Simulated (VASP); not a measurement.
# Band structures of CdS and CdTe

CdS and CdTe in one structure type (F4̄3m), both computed with TB-mBJ in VASP. They differ in one element alone, S and Te, which stand in one column of the periodic table. Each panel has its zero at its own valence-band top.

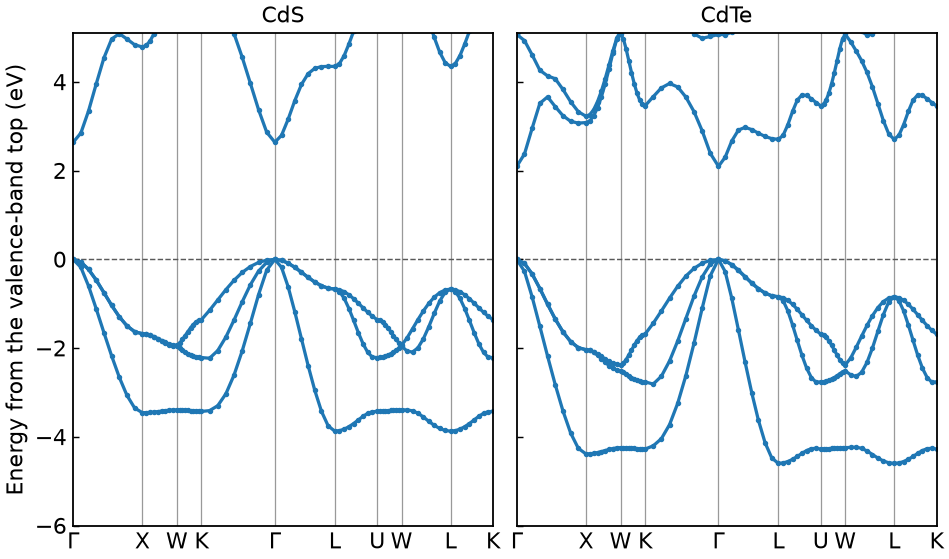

| compound | a (Å) | gap on the path (eV) | kind | valence top | conduction bottom |
| --- | --- | --- | --- | --- | --- |
| CdS | 5.83 | 2.64 | direct | Γ | Γ |
| CdTe | 6.28 | 2.10 | direct | Γ | Γ |

From CdS to CdTe the gap falls, from 2.64 to 2.10 eV. Both gaps are direct on this path. Spin–orbit coupling is left out, which matters most for the heaviest of them.

Wall times of the underlying runs (VASP, SCF and bands, TB-mBJ, 2 atoms, k-mesh 6×6×6, cutoff 350 eV), on shared hosts:

| formula | hardware | wall time |
| --- | --- | --- |
| CdS | 4 MPI ranks of AMD EPYC 9R45 (Zen 5) | 33 s |
| CdTe | 4 MPI ranks of Intel Xeon 6975P-C (Granite Rapids) | 27 s |
